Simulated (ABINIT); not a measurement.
# K₂Se: electron bands

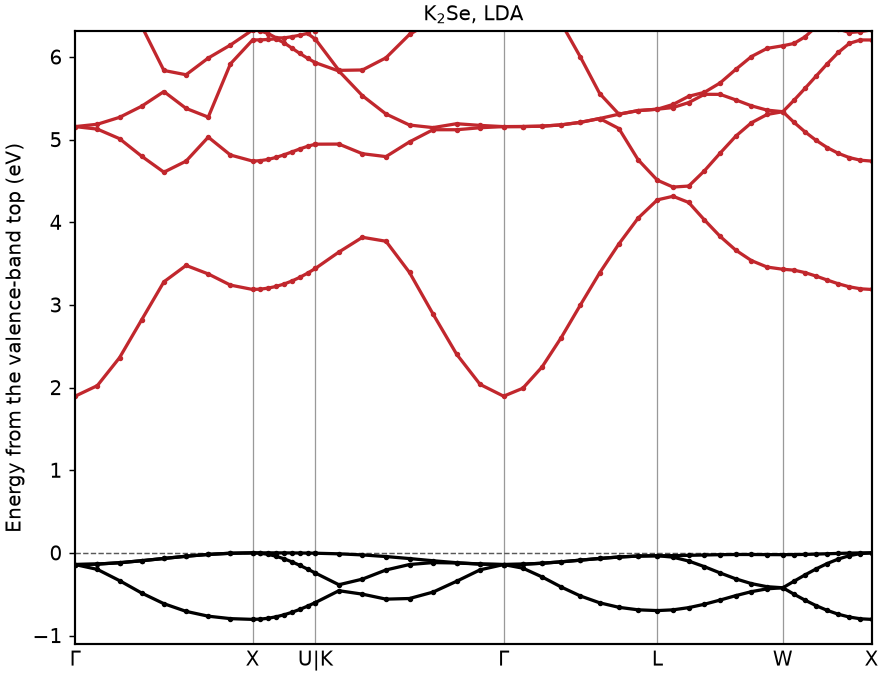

K₂Se, cubic, space group Fm3̄m (No. 225); a = 7.676 Å. The bands below were taken from an LDA calculation by ABINIT (a plane-wave cutoff of 1306 eV). Dots are the computed points. Zero is the top of the valence band.

On the lines shown, the highest filled state is at X, the lowest empty one at Γ. The gap between them is 1.90 eV and indirect; the smallest vertical gap is 2.04 eV, at Γ. The top valence bands (3 of them) reach down to −0.8 eV. LDA as a rule gives too small a gap, so the measured one is probably larger. The run leaves out spin–orbit coupling, which splits some of these bands by up to a few tenths of an eV.

Measured cost of this study's runs, whether or not they are used above (ABINIT, LDA, K2Se, 3 atoms, cutoff 48 Ha), all on 4 MPI ranks of Arm Neoverse V1, shared host:

| run | k-mesh | wall time |
| --- | --- | --- |
| SCF | 6×6×6 | 58 s |
| bands | – | 2 min |

Each time is that of one step. Some steps read the files of earlier runs, which need not all be listed here.
